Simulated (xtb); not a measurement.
# SO (sulfur oxide): GFN2-xTB

Wanted: a geometry optimisation of SO (sulfur oxide). 

The results are computed with xtb 6.7.1 later snapshot.

## Step 1: The molecule

SO: 2 atoms, total charge 0, spin state triplet. As SMILES, `O=S`. Geometry: the measured bond length. The run starts from this shape.

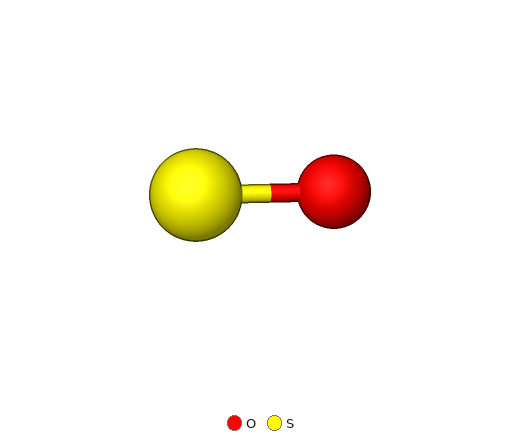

Viewed from a chosen angle; oxygen red, sulfur yellow.

## Step 2: A geometry optimisation at GFN2-xTB

Contents of struc.xyz:

```xyz
2

O      0.00000     0.00000     0.00000
S      0.00000     0.00000     1.48109
```

Started as:

```bash
xtb struc.xyz -u 2 --gfn 2 --opt vtight --parallel 1 > run.log 2> xtb.err
```

Q: Predict the results. Wanted: total energy at the end; dipole moment; HOMO energy; LUMO energy; bond length; dispersion energy; mean polarisability.

Computed results:

Level: GFN2-xTB.

| quantity | value |
| --- | --- |
| total energy at the end | -7.23498 Eh |
| dipole moment | 1.83 D |
| HOMO energy (partly filled) | -10.13 eV |
| LUMO energy | -4.85 eV |
| bond length | 1.467 Å |
| dispersion energy | -1.23 kJ/mol |
| mean polarisability (D4 model) | 25.1 bohr³ |

In words: At the final geometry: Bond lengths: O1–S2 1.467 Å. The optimisation took 5 steps and changed the energy by -0.005 eV. The measured bond length is 1.481 Å (Huber and Herzberg, Constants of Diatomic Molecules); the computed value is 0.014 Å (0.9 %) too low.

**Sources of the measured values.**

Huber and Herzberg, Constants of Diatomic Molecules quotes, for the gas: bond length 1.48109 Å.

Cost: the xtb run behind this (2 atoms in its input) took 0.03 s of wall time on one thread of Arm Neoverse N1. The host was shared with other jobs, which can slow a run.
